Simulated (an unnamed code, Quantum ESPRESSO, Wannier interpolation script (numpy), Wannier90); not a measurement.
# ZnAg: spin Hall conductivity from Wannier functions

How well does ZnAg turn a charge current into a spin current?

Method: PBE, plane waves, spinors with spin–orbit coupling; Wannier interpolation on the unnamed code's states.

## 1. The structure

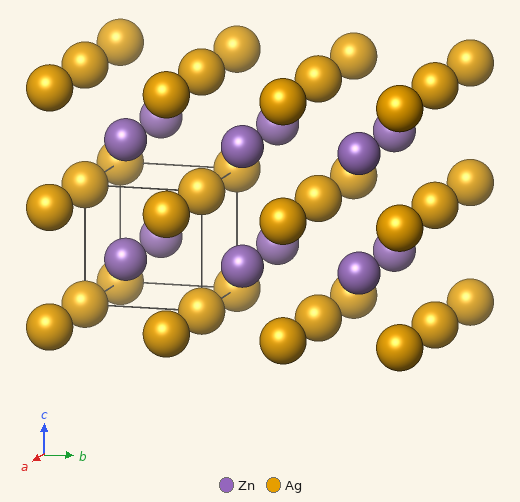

Start, viewed slightly off an axis; zinc purple, silver orange. 2×3×2 cells are drawn. Some periodic images of atoms are drawn too.

Coordinates:

```cif
data_structure
_symmetry_space_group_name_H-M 'Pm-3m'
_symmetry_Int_Tables_number 221
_cell_length_a 3.1560
_cell_length_b 3.1560
_cell_length_c 3.1560
_cell_angle_alpha 90.000
_cell_angle_beta 90.000
_cell_angle_gamma 90.000
_cell_volume 31.43
loop_
_atom_site_label
_atom_site_type_symbol
_atom_site_symmetry_multiplicity
_atom_site_Wyckoff_symbol
_atom_site_fract_x
_atom_site_fract_y
_atom_site_fract_z
_atom_site_occupancy
Zn1 Zn 1 b 0.50000 0.50000 0.50000 1
Ag1 Ag 1 a 0.00000 0.00000 0.00000 1
```

The cell is taken from the Crystallography Open Database. 

## 2. SCF on spinors

A spin Hall current needs spin–orbit coupling here, so the states are spinors from the start. The run fixes the density and the energy scale for the windows of the Wannier step. A path through the zone is solved too, as a test for the model.

The input, input.yaml:

```yaml
crystal:
  lattice:
    - [3.156, 0.0, 0.0]
    - [0.0, 3.156, 0.0]
    - [0.0, 0.0, 3.156]
  atoms:
    - { symbol: Zn, position: [0.5, 0.5, 0.5] }
    - { symbol: Ag, position: [0.0, 0.0, 0.0] }
kpoints:
  mp_grid: { grid: [7, 7, 7] }
  band_path:
    path:
      - [0.0, 0.0, 0.0]
      - [0.0, 0.5, 0.0]
      - [0.5, 0.5, 0.0]
      - [0.0, 0.0, 0.0]
      - [0.5, 0.5, 0.5]
      - [0.0, 0.5, 0.0]
    npoints: 15
scf:
  occupations: { method: fermi_dirac, width: 0.05 }
  n_extra_bands: 15
  max_iter: 120
hamiltonian:
  xc: pbe
  pseudopotentials: { kind: nc_fr }
magnetization:
  noncollinear: true
  spin_orbit: true
basis:
  ecutwfc: 910.0
output:
  write_bands: true
  eigenvalues: true
checkpoint:
  write: ck
```

Run with:

```sh
$ dft run input.yaml --threads 2 --pin off --max-ram 6144MiB --backend cpu --events-out ev --progress --plain --runs-dir out
```

Numbers of over 12 decimals in the logs are rounded to 6 here.

The program printed:

```text
Warning: basis.ecutwfc = 910 eV is below the records' recommended 1142.878222 eV, and the density's cutoff is lower with it unless basis.ecutrho_ratio is high enough to keep the records' density cutoff: compare with a run at a higher cutoff
scf.n_extra_bands = 15 over 39 filled bands (N_el = 39.0): the run solves 54 bands
Engine: dft, aarch64-unknown-linux-gnu
Pseudopotentials: kind: nc_fr
Pseudopotential: Zn, nc_fr, valence charge 20, recommended cutoff 1142.878222 eV (normal), Zn.nc_fr.paw (PseudoDojo's, or run here from an input of PseudoDojo's: the run reads no file of this project's for it)
Pseudopotential: Ag, nc_fr, valence charge 19, recommended cutoff 1115.666836 eV (normal), Ag.nc_fr.paw (PseudoDojo's, or run here from an input of PseudoDojo's: the run reads no file of this project's for it)
Functional definition: PBE
  parameter kappa = 0.804
  parameter beta = 0.066725
  exchange = pbe_x(kappa = kappa, mu = beta*pi^2/3)
  correlation = pbe_c(beta = beta)
non-collinear run that drives no moment, with spin-orbit: no starting moment large enough to seed its density (crystal.atoms[].spin), no starting occupations that ask for one, no magnetisation constraint and no magnetic field, so the semilocal B_xc is pinned to zero
Crystal: 2 atoms, lattice volume = 31.435 Å³
Basis set: ecut = 910 eV, 1935 PW (Γ)
Bands: 54, of which v1, the nominal top of the filled ones, is band 39 counted from 1 (38 counted from 0)
Symmetry: 48 space group operations + 48 with time reversal
Magnetic group: BNS 221.93 (UNI 1595), of the structure as read, at distance tolerance 3.2e-5 Å
k-points: 20 of 343
Projection manifold: j_resolved (fully-relativistic pseudo-atomic orbitals)
Non-local potential: Zn, projectors of the file, l = 0: 2, l = 1: 4, l = 2: 4
Non-local potential: Ag, projectors of the file, l = 0: 2, l = 1: 4, l = 2: 4
Initial density: superposition of atomic densities (chi_scale 0.1, normalization cell, long waves kept (reshape's long-wave potential 0.00 eV rms))
Initial wavefunctions: pseudopotential atomic-orbital guess
Functional: x = pbe(κ = 0.804, μ = 0.219515), c = pbe(β = 0.066725)
SCF iter   1: F=—  HF=-9906.433336 eV  |F-HF|=—  |Δ(HF+E_count)|=         —  Δρ=1.08e-1  dr2=4.15e0  dr2_m=0.00e0 (ungated)  ethr=3.10e-3  |M|=0.00e0 ∫|m|=0.00e0 μB  |m|>n=0.0e0 m-floor=0.0e0 τ_xc=0.0e0  β_m=0.30  ⟨swp⟩=9.8  Hψ=3124  notcnv=0  defer=36
preconditioner: auto → Resta (q_TF=auto, 2.828 Å⁻¹)  ε∞=5.1  [insulator: Δε(μ)=0.194 eV  Ē_g=15.641 eV  σ=0.050 eV  W_gap=0.52  n_scr=18 (ndim 8)  ℏωp=31.8 eV  f_vac=0.000  D(μ)=0.78/eV (n_scr^D=6)  ε∞_Penn≈5.1]
spin=Noncollinear: Resta preconditioning applied to the charge; magnetization (m_x, m_y, m_z) channels mix plain (no charge-response kernel on spin).
SCF iter   2: F=—  HF=-9905.606169 eV  |F-HF|=—  |Δ(HF+E_count)|=   8.27e-1  Δρ=4.44e-2  dr2=7.34e-1  dr2_m=0.00e0 (ungated)  ethr=3.10e-3  |M|=0.00e0 ∫|m|=0.00e0 μB  |m|>n=0.0e0 m-floor=0.0e0 τ_xc=0.0e0  β_m=0.40  ⟨swp⟩=2.5  Hψ=804  notcnv=0  defer=176
preconditioner: auto → Kerker (q_TF=auto, 2.828 Å⁻¹)  [metal: Δε(μ)=0.278 eV  Ē_g=15.870 eV  σ=0.050 eV  W_gap=0.50  n_scr=18 (ndim 8)  ℏωp=31.8 eV  f_vac=0.000  D(μ)=0.78/eV (n_scr^D=6)]
spin=Noncollinear: Kerker preconditioning applied to the charge; magnetization (m_x, m_y, m_z) channels mix plain (no charge-response kernel on spin).
SCF iter   3: F=—  HF=-9905.441394 eV  |F-HF|=—  |Δ(HF+E_count)|=   1.65e-1  Δρ=1.75e-2  dr2=5.19e-2  dr2_m=0.00e0 (ungated)  ethr=1.88e-3  |M|=0.00e0 ∫|m|=0.00e0 μB  |m|>n=0.0e0 m-floor=0.0e0 τ_xc=0.0e0  β_m=0.70  ⟨swp⟩=2.2  Hψ=737  notcnv=0  defer=174
SCF iter   4: F=—  HF=-9905.437686 eV  |F-HF|=—  |Δ(HF+E_count)|=   3.71e-3  Δρ=5.33e-3  dr2=8.56e-3  dr2_m=0.00e0 (ungated)  ethr=1.33e-4  |M|=0.00e0 ∫|m|=0.00e0 μB  |m|>n=0.0e0 m-floor=0.0e0 τ_xc=0.0e0  β_m=0.85  ⟨swp⟩=2.5  Hψ=835  notcnv=0  defer=174
SCF iter   5: F=—  HF=-9905.435597 eV  |F-HF|=—  |Δ(HF+E_count)|=   2.09e-3  Δρ=1.13e-3  dr2=3.76e-4  dr2_m=0.00e0 (ungated)  ethr=2.19e-5  |M|=0.00e0 ∫|m|=0.00e0 μB  |m|>n=0.0e0 m-floor=0.0e0 τ_xc=0.0e0  β_m=0.93  ⟨swp⟩=1.4  Hψ=627  notcnv=0  defer=174
SCF iter   6: F=—  HF=-9905.435583 eV  |F-HF|=—  |Δ(HF+E_count)|=   1.39e-5  Δρ=2.25e-4  dr2=6.04e-6  dr2_m=0.00e0 (ungated)  ethr=9.63e-7  |M|=0.00e0 ∫|m|=0.00e0 μB  |m|>n=0.0e0 m-floor=0.0e0 τ_xc=0.0e0  β_m=0.92  ⟨swp⟩=2.0  Hψ=750  notcnv=0  defer=174
SCF iter   7: F=—  HF=-9905.435912 eV  |F-HF|=—  |Δ(HF+E_count)|=   3.29e-4  Δρ=5.47e-5  dr2=4.85e-7  dr2_m=0.00e0 (ungated)  ethr=1.55e-8  |M|=0.00e0 ∫|m|=0.00e0 μB  |m|>n=0.0e0 m-floor=0.0e0 τ_xc=0.0e0  β_m=0.92  ⟨swp⟩=2.0  Hψ=799  notcnv=0  defer=174
SCF iter   8: F=-9905.435912 eV  HF=-9905.435912 eV  |F-HF|=3.23e-8  |Δ(HF+E_count)|=   1.17e-8  Δρ=1.74e-5  dr2=4.60e-8  dr2_m=0.00e0 (ungated)  ethr=2.56e-10  |M|=0.00e0 ∫|m|=0.00e0 μB  |m|>n=0.0e0 m-floor=0.0e0 τ_xc=0.0e0  ⟨swp⟩=10.7  Hψ=2512  notcnv=0
SCF 1 converged in 8 iterations: F = -9905.435912 eV  dr2 = 4.60e-8
NSCF: frozen V_eff on 76 k-points
SCF converged after 8 iterations
Magnetization: |M| = 0.0000 μB,  M = (+0.0000, +0.0000, +0.0000) μB
Absolute magnetization: 0.0000 μB (∫|m|)
  site 0: m = (+0.0000, +0.0000, +0.0000) μB, |m| = 0.0000 μB  (R = 1.13 Å)
  site 1: m = (+0.0000, +0.0000, +0.0000) μB, |m| = 0.0000 μB  (R = 1.13 Å)
Free energy (F): -9905.435912 eV
Harris-Foulkes:  -9905.435912 eV  (|F-HF|=3.23e-8)
Internal energy: -9905.430012 eV  (E = F + TS)
E sigma→0 (E₀):  -9905.432962 eV
Entropy (-TS):   -0.005900 eV (-2.950 meV/atom)
Fermi energy:    17.121801 eV
--- Per-component energies (eV) ---
  E_band       = -733.201000
  E_kinetic    = 3949.827622
  E_local      = -7769.514396  (includes V_loc(G=0)·N_el)
  E_nonlocal   = -1358.905178
  E_hartree    = 2830.894580
  E_xc         = -1241.565591
  E_vxc        = -1216.388520  (∫ρ·V_xc dr)
  E_ewald      = -6316.167048
  E_smearing   = -0.005900  (= −TS)
  E_closure    = -0.000000  (closes the sum)
  Σ components = -9905.435912   (vs F -9905.435912, Δ=0.00e0)
--- Band table (eV; the first three rows and the last of 20) ---
  k-point 0: bands = [... 35 lower, 12.5930, 12.9038, 12.9038, 22.0423, 22.0423, 22.4745, 22.4745, 22.4745, ... 11 higher]
  k-point 1: bands = [... 35 lower, 12.5075, 12.7950, 12.7950, 20.1554, 20.1554, 22.7481, 22.7481, 23.0321, ... 11 higher]
  k-point 2: bands = [... 35 lower, 12.2396, 12.6640, 12.6640, 17.0699, 17.0699, 24.2515, 24.2515, 24.5463, ... 11 higher]
  k-point 19: bands = [... 35 lower, 12.9728, 17.9516, 17.9516, 19.3987, 19.3987, 20.2835, 20.2835, 20.4164, ... 11 higher]
```

Run time: 22 s. Hardware: 2 threads of Arm Neoverse V2, shared host; peak memory 0.58 GiB; 42 s of CPU time.

The column dr2 measures how far the density is from self-consistency, as an energy; F and HF (Harris–Foulkes) agree once it is small.

Numbers from this step:

```
Fermi energy : 17.12 eV
```

The run, held to time reversal, converged; its Fermi energy lies at 17.12 eV on this program's zero.

The cutoff lies under the one recommended for these potentials, to save time; total energies need not be converged at it.

## 3. The Wannier set

Hall sums need up to millions of k-points, far too many to solve directly. Wannier functions carry the Hamiltonian from a coarse mesh to any point. States in the frozen window are kept exactly on the mesh, and the wide outer window gives the s and p orbitals states to project on.

Trial orbitals: Zn 4s, Zn 4p, Zn 3d, Ag 5s, Ag 5p and Ag 4d (36 spinor functions). The windows are counted from the Fermi energy of the run before: outer to 39.6 eV above it, frozen to 3.0 eV.

input.yaml, the sections that differ from step 2:

```yaml
kpoints:
  mp_grid: { grid: [7, 7, 7] }
checkpoint:
  read: ck
  post_process_only: true
output:
  wannier:
    kmesh: [4, 4, 4]
    projections:
      - { species: Zn, l: s, shell: 4 }
      - { species: Zn, l: p, shell: 4 }
      - { species: Zn, l: d, shell: 3 }
      - { species: Ag, l: s, shell: 5 }
      - { species: Ag, l: p, shell: 5 }
      - { species: Ag, l: d, shell: 4 }
    seedname: w
    disentanglement: { window: [7.38, 56.77], frozen_window: [7.38, 20.12] }
# crystal, scf, hamiltonian, magnetization, basis: as in step 2
```

The program printed:

```text
[...]
Zn: the file doesn't list 4p, so it is added from the neutral free atom
Ag: the file doesn't list 5p, so it is added from the neutral free atom
[...]
Crystal: 2 atoms, lattice volume = 31.435 Å³
Basis set: ecut = 910 eV, 1935 PW (Γ)
Bands: 54, of which v1, the nominal top of the filled ones, is band 39 counted from 1 (38 counted from 0)
[... 1 set-up line left out ...]
[...]
k-points: 20 of 343
Projection manifold: j_resolved (fully-relativistic pseudo-atomic orbitals)
[...]
Stability of the state it starts from, as read at its close in the noncollinear treatment: not read negative (Ritz values of 1 − χ₀K, real part plus size of imaginary part, from 0.95 to 1.3, by its mixing steps under the symmetry group of the SCF that read it)
[...]
NSCF: frozen V_eff on 20 k-points
SCF 1: post-processed at a frozen density
[...]
WARN: eigensolver did not converge (k=10): 2 band(s) unlocked after 2 eigensolves, warm-restarted (20 sweeps on the last) at ethr=3.77e-12 eV (storage-precision floor; scheduled 1.00e-12 eV) (lowest unlocked band 52, counted from 0; max residual 2.03e-4 eV among the unlocked bands, 2.03e-4 eV over every band; other slots of this pass that fall short are told together in one closing line; warning suppressed until the next SCF loop or pass starts)
WARN: eigensolver did not converge in 2 slots of this pass, the one above among them; of largest residual over every band (k=11): 2 band(s) unlocked (lowest unlocked band 52, counted from 0; max residual 9.92e-4 eV among the unlocked bands, 9.92e-4 eV over every band); of lowest unlocked band (k=10): band 52
the Wannier pass solved 12 of the 64 points of its mesh, and has the states at the others by symmetry: states obtained by the crystal's operations at points that were solved too leave a residual of 2.67e-13 eV (read by the count's bands and the next), within 5.56e-6 eV
[...]
post-processed at a frozen density (a non-self-consistent diagonalisation pass)
Frozen density: held to its close (this run's Kohn–Sham map moves it by 0.999 times the closing residual that it is held to, a close tighter than 2.5e-8 e/Å³ being held as that figure; up to 4 times is held)
Magnetization: |M| = 0.0000 μB,  M = (+0.0000, +0.0000, +0.0000) μB
Absolute magnetization: 0.0000 μB (∫|m|)
  site 0: m = (+0.0000, +0.0000, +0.0000) μB, |m| = 0.0000 μB  (R = 1.13 Å)
  site 1: m = (+0.0000, +0.0000, +0.0000) μB, |m| = 0.0000 μB  (R = 1.13 Å)
Free energy (F): -9905.435912 eV
[...]
Internal energy: -9905.430012 eV  (E = F + TS)
E sigma→0 (E₀):  -9905.432962 eV
Entropy (-TS):   -0.005900 eV (-2.950 meV/atom)
Fermi energy:    17.121801 eV
[...]
--- Band table (eV; the first three rows and the last of 20) ---
  k-point 0: bands = [... 35 lower, 12.5930, 12.9038, 12.9038, 22.0423, 22.0423, 22.4745, 22.4745, 22.4745, ... 11 higher]
  k-point 1: bands = [... 35 lower, 12.5075, 12.7950, 12.7950, 20.1554, 20.1554, 22.7481, 22.7481, 23.0321, ... 11 higher]
  k-point 2: bands = [... 35 lower, 12.2396, 12.6640, 12.6640, 17.0699, 17.0699, 24.2515, 24.2515, 24.5463, ... 11 higher]
  k-point 19: bands = [... 35 lower, 12.9728, 17.9516, 17.9516, 19.3987, 19.3987, 20.2835, 20.2835, 20.4164, ... 11 higher]
```

It took 47 s on 2 threads; peak memory 0.84 GiB; 91 s of CPU time.

The run warns that some states missed the solver's threshold; the test on the path below shows whether that reached the model.

The run wrote the overlaps, projections and energies for the next step.

## 4. Sums over the zone

The spin Berry curvature peaks sharply where spin–orbit coupling splits states near the Fermi energy, so the sum is repeated on finer meshes, and a temperature smooths the occupation step.

A script picks the subspace from the projections, lowers the spread by a short descent, and takes spin and orbital operators from the orthonormalised projections. Pairs of states closer than 0.02 eV are damped in the spin and orbital sums (the key broadening serves the optics alone). Meshes are rounded to multiples of the Wannier mesh, and the results are averaged over the point group, which imposes its zeros and equalities. The tops of the windows are set anew from the energies on the Wannier mesh. 

The input, berry.in:

```
seed = w
model = projections
fermi_energy = 17.12180
temperature = 100
threads = 2
electrons = 23
meshes = 24 24 24  52 52 52  80 80 80
reduce_mesh = true
outer_window = 7.38 55.41
frozen_window = 7.38 20.12
subspace_iterations = 15
spread_steps = 150
start = atomic
broadening = 0.1
bands_file = bands.tsv
path = 0 0 0  0 0.5 0  0.5 0.5 0  0 0 0  0.5 0.5 0.5  0 0.5 0
check_window = 1.5
```

Run with:

```sh
$ python berry.py berry.in
```

The program printed:

```text
Wannier interpolation of Berry-phase quantities

 bands 94, functions 36, k-points 64 (4 4 4), neighbours 6
 states in the outer window: 64 to 74; frozen: 22 to 28
 subspace: Omega_I = 22.4062 A^2 after 15 iterations; least singular value of the projections 9.83e-02; spread descent 42 steps; share on the trial orbitals 0.9913
 total spread 36.0571 A^2
   n      centre (A)                     spread (A^2)
   1    1.5780    1.5780    1.5780     1.4243
   2    1.5780    1.5780    1.5780     1.4243
   3    1.5780    1.5780    1.5780     1.5297
   4    1.5780    1.5780    1.5780     1.5297
   5    1.5780    1.5780    1.5780     1.5298
   6    1.5780    1.5780    1.5780     1.5298
[...]
sums are averaged over 96 operations of the point group (48 with time reversal)
 Fermi level of the model for 23 electrons at 100 K: 16.8969 eV (-225 meV from the typed one)

 bands on the path within 1.5 eV of the Fermi level: miss against the run's own, r.m.s. 108.7 meV, largest 256 meV (106 levels)
 model ready after 9 s

 anomalous Hall conductivity at the Fermi level (S/cm)
   mesh            T = 0: yz          zx          xy    |  T: yz          zx          xy       seconds   points summed
   24   24   24          0.0         0.0         0.0  |         0.0         0.0         0.0      15.7     13824
   52   52   52          0.0         0.0         0.0  |         0.0         0.0         0.0       6.3      5376
   80   80   80          0.0         0.0         0.0  |         0.0         0.0         0.0      20.6     18304
 mesh 24 24 24: spin Hall z:xy x:yz y:zx     -25.9     -25.9     -25.9; orbital      -4.4      -4.4      -4.4; Nernst   0.000   0.000   0.000
 mesh 52 52 52: spin Hall z:xy x:yz y:zx      -9.6      -9.6      -9.6; orbital    -116.3    -116.3    -116.3; Nernst   0.000   0.000   0.000
 mesh 80 80 80: spin Hall z:xy x:yz y:zx      -4.6      -4.6      -4.6; orbital    -107.0    -107.0    -107.0; Nernst   0.000   0.000   0.000
 largest part removed by the averaging on the shifted mesh 24 24 24 (noise of model and mesh): ahc 0, shc 13, ohc 243

 at the Fermi level, T = 100 K: states below 23.000, density of states 0.558 /eV a cell
[...]
plasma energies xx yy zz (eV):    9.608    9.608    9.608
[...]
spin Hall conductivity ((hbar/e) S/cm); rows current, columns field
   x         0.0        0.0        0.0
             0.0        0.0       -4.6
             0.0        4.6        0.0
   y         0.0        0.0        4.6
             0.0        0.0        0.0
            -4.6        0.0        0.0
   z         0.0       -4.6        0.0
             4.6        0.0        0.0
             0.0        0.0        0.0
 orbital (atom-centred) Hall conductivity ((hbar/e) S/cm); rows current, columns field
   x         0.0        0.0        0.0
             0.0        0.0     -107.0
             0.0      107.0        0.0
   y         0.0        0.0      107.0
             0.0        0.0        0.0
          -107.0        0.0        0.0
   z         0.0     -107.0        0.0
           107.0        0.0        0.0
             0.0        0.0        0.0
[...]
done after 52 s
```

The job ended after 52 s (2 threads; peak memory 0.33 GiB).

The model misses the run's bands near the Fermi energy by more than 50 meV r.m.s. or 400 meV, so its sums are not taken as properties.

Numbers from this step:

```
least singular value of the projections            : 0.09833
miss along the path near the Fermi energy, r.m.s.  : 0.1087 eV
miss along the path near the Fermi energy, largest : 0.2562 eV
```

## 5. Results

| Quantity | Value |
| --- | --- |
| Hall conductivities | none obtained |

In words: No Hall value is taken from this chain: the model missed its limits, as told above.

[Logs and program files are shortened in this print: banners, set-up blocks, solver, clock and traceback lines can be left out without a mark of their own.]

[Logs are printed without paths, hosts, clocks, repeated set-up lines and the standing remarks that a program may print on its own settings, such as how far it seeks lower states.]

[Hosts, paths, dates, database ids (printed as entryN), source tags and the programs' standing remarks are cut or masked in the printed files.]

[Where a cell is said to come from a database of computed structures, the database is the Materials Project.]

[Lattice constants of own cells that a recipe calls measured were typed without a cited source.]

[This study's Quantum ESPRESSO runs used version 7.5.]
